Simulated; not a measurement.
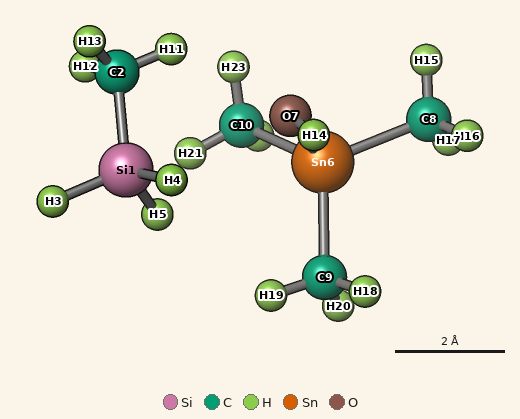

**Figure 1.** The structure as given in the input (ball-and-stick view, seen at a tilt; atoms are numbered from 1 in the order of the input). Sticks mark near contacts. Bond lengths as drawn: C–H 1.09 Å, C–Si 1.87 Å, C–Sn 2.13 to 2.14 Å, H–O 0.96 Å, H–Si 1.49 Å and O–Sn 1.99 Å.

Single-point calculation of C4H16OSiSn

The run: single-point calculation of C4H16OSiSn. Method and program: RKS PBE-D4/def2-SVP.

The geometry is the reactant side of a reaction. The reaction was set up to form Si1–O7 and C2–Sn6 and to break Si1–C2 and Sn6–O7 (atoms counted from 1 in the order of the input); sticks are drawn by distance alone. The geometry comes from this level: PBE0-D4/def2-TZVP.

Log
```
Functional definition: PBE
  name "PBE"
  cite "Perdew, Burke & Ernzerhof, Phys. Rev. Lett. 77, 3865 (1996) doi:10.1103/PhysRevLett.77.3865"
  parent pbe
  parameter kappa = 0.804
  parameter beta = 0.06672455060314922
  exchange = pbe_x(kappa = kappa, mu = beta*pi^2/3)
  correlation = pbe_c(beta = beta)
2190 factors; their error is unknown
mean field evaluation 1: about -20114.6464 eV, gradient 1.1e2 eV
mean field evaluation 2: about -20055.2249 eV, gradient 1.9e2 eV
mean field evaluation 4: about -20144.7326 eV, gradient 1.2e1 eV
mean field evaluation 8: about -20145.0653 eV, gradient 3.3e-1 eV
mean field evaluation 16: about -20144.9845 eV, gradient 1.8e-4 eV
mean field -20144.98447168 eV, -740.3145245733 hartree, gradient 2.2e-5 eV, S^2 0.000000; 0 other end points of the search recorded, 0 dependent functions left out
reference -20144.98452626 eV, -740.3145265791 hartree; 42, 42 occupied and 152, 152 virtual orbitals, 2190 factors
Total energy: -20145.51372174 eV, -740.3339741543 hartree
```

The run was set up as follows.

The input
```yaml
crystal:
  periodic: [false, false, false]
  atoms:
    - {symbol: Si, position_ang: [2.427121, -0.454887, -1.581573]}
    - {symbol: C, position_ang: [2.891730, 1.127235, -0.707127]}
    - {symbol: H, position_ang: [3.655343, -1.227018, -1.933141]}
    - {symbol: H, position_ang: [1.689259, -0.203810, -2.847807]}
    - {symbol: H, position_ang: [1.603025, -1.344397, -0.717043]}
    - {symbol: Sn, position_ang: [-1.285227, -0.033306, 0.492284]}
    - {symbol: O, position_ang: [-0.382932, 1.006343, -0.944774]}
    - {symbol: C, position_ang: [-3.072582, 1.033885, 0.988914]}
    - {symbol: C, position_ang: [-1.696879, -1.983312, -0.284390]}
    - {symbol: C, position_ang: [0.174375, 0.017824, 2.043059]}
    - {symbol: H, position_ang: [1.988368, 1.705479, -0.508849]}
    - {symbol: H, position_ang: [3.398061, 0.915682, 0.237600]}
    - {symbol: H, position_ang: [3.565969, 1.724723, -1.325125]}
    - {symbol: H, position_ang: [-0.794670, 0.921214, -1.806701]}
    - {symbol: H, position_ang: [-2.821135, 2.057864, 1.266718]}
    - {symbol: H, position_ang: [-3.747885, 1.056435, 0.132682]}
    - {symbol: H, position_ang: [-3.584626, 0.555464, 1.825525]}
    - {symbol: H, position_ang: [-2.402588, -1.918445, -1.113706]}
    - {symbol: H, position_ang: [-0.770934, -2.436356, -0.638744]}
    - {symbol: H, position_ang: [-2.129380, -2.617387, 0.491303]}
    - {symbol: H, position_ang: [1.011294, -0.630487, 1.784748]}
    - {symbol: H, position_ang: [-0.254437, -0.311910, 2.990101]}
    - {symbol: H, position_ang: [0.538729, 1.039367, 2.156148]}
basis:
  gaussian: {orbitals: def2-SVP}
hamiltonian: {xc: pbe, dispersion: d4}
```

Command:
```bash
dft run in.yaml --threads 5 --pin off --events-out ev --progress --plain --max-ram 66560MiB --backend cpu
```

Key numbers

- outcome: converged
- total energy: −20145.5137 eV
- mean-field energy: −20144.9845 eV
- dispersion energy: −0.5292 eV
- SCF solution under orbital rotations: stable
- hardware: 5 CPU threads, shared host
- wall time: 2.6 s (CPU time 7.8 s)
- peak memory: 1.2 GiB

Hardware used: 5 threads of AMD EPYC 7R13. The machine was shared with other jobs. The program was a development build.
